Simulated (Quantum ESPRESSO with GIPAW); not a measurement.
# From 11B NMR to local structure in B5H9

A crystal of composition B5H9 (one database entry, not always the ambient form) has the 11B spectrum and parameters below, calculated by GIPAW (PBEsol; shifts against BF3.Et2O, scatter of the reference line 2 ppm; spans on the shift scale).

| line | δ_iso (ppm) | relative area | span (ppm) | skew |
| --- | --- | --- | --- | --- |
| A | -16.9 | 4 | 35.6 | 0.81 |
| B | -56.5 | 1 | 4.8 | -1.00 |

Q: What surrounds each B site, and how symmetric is it?

B: skew ±1 point to an axis of order three or more. The areas settle A and B, whose multiplicities are unique. B(2) lies on an axis of order three or more, which demands an axial or isotropic tensor. The structure behind these values (space group I4mm; other structures could give like values):

| line | surroundings | neighbours | bonds (Å) | site symmetry |
| --- | --- | --- | --- | --- |
| A | BH3B3 | 6 | 1.19 to 1.78 | m |
| B | BHB4 | 5 | 1.20 to 1.69 | 4mm |

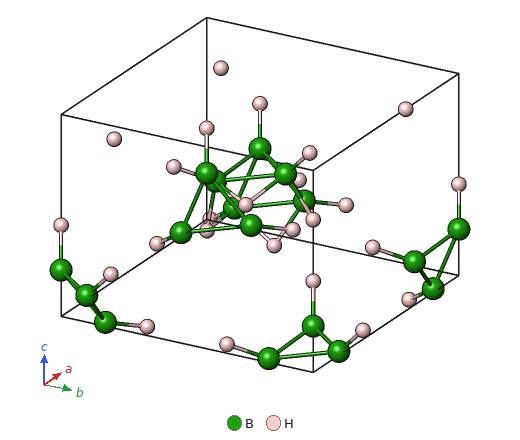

The structure (boron green, hydrogen pink). Bonds to atoms that aren't drawn are left out. Some periodic images of atoms are drawn too.

Measured cost of this study's runs, whether or not they are used above (PBEsol, B5H9, 14 atoms, k-mesh 4×4×4, cutoff 55 Ry), all on 4 MPI ranks of Intel Xeon Platinum 8175M at 2.50GHz (Skylake/Cascade Lake), shared host:

| program | run | wall time |
| --- | --- | --- |
| Quantum ESPRESSO's pw.x | SCF | 35 s |
| Quantum ESPRESSO's gipaw.x | NMR shieldings | 3 min |

Each time is that of one step. Some steps read the files of earlier runs, which need not all be listed here.

[Hosts, paths, dates, database ids (printed as entryN), source tags and the programs' standing remarks are cut or masked in the printed files.]

[This study's Quantum ESPRESSO runs used a patched development version (8.0dev).]
